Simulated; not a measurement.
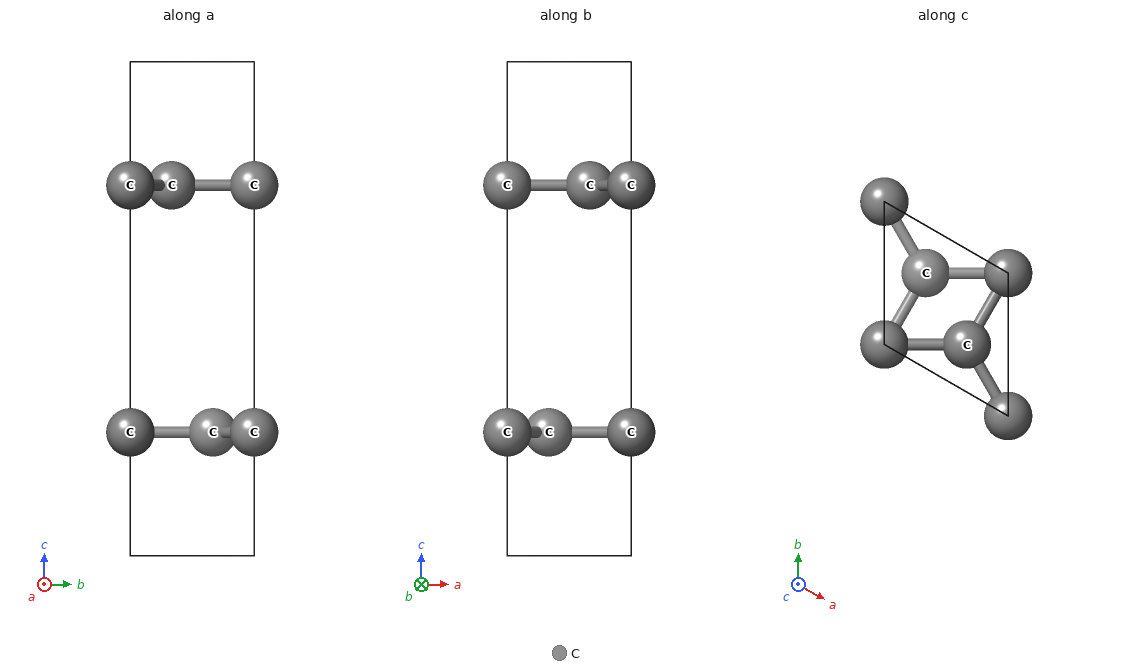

The figure gives a ball-and-stick picture of the atoms, viewed along the a axis, along the b axis and along the c axis. Thin lines show the conventional unit cell, with boundary atoms drawn in all their periodic places.

Size of the cell: a = 2.467 Å, b = 2.467 Å, c = 8.527 Å, α = 90.00°, β = 90.00°, γ = 120.00°.

The bonds drawn are C–C up to 1.76 Å (cut-off distances).

The composition is C.

**Which space group does it belong to?**

P6_3/mmc (No. 194), with C on 2b and C on 2c.

**What structure family is shown?**

Graphite type.

**Which atoms are bonded to C?**

Three C in a trigonal planar arrangement at about 1.4 Å.

**Does the bonding give isolated units, chains, sheets or a framework?**

The bonds build C layers parallel to (001).

The model was built from a structure as deposited in the Crystallography Open Database. Earlier steps of the study may have refined or changed the cell and positions. It was run through an electronic-structure code as a DFT input.

The run behind this (4 atoms in its input) took 3.4 s on one thread of Intel Xeon Platinum 8259CL (Skylake/Cascade Lake). The host was shared, so the time is rough. The program was a development build.
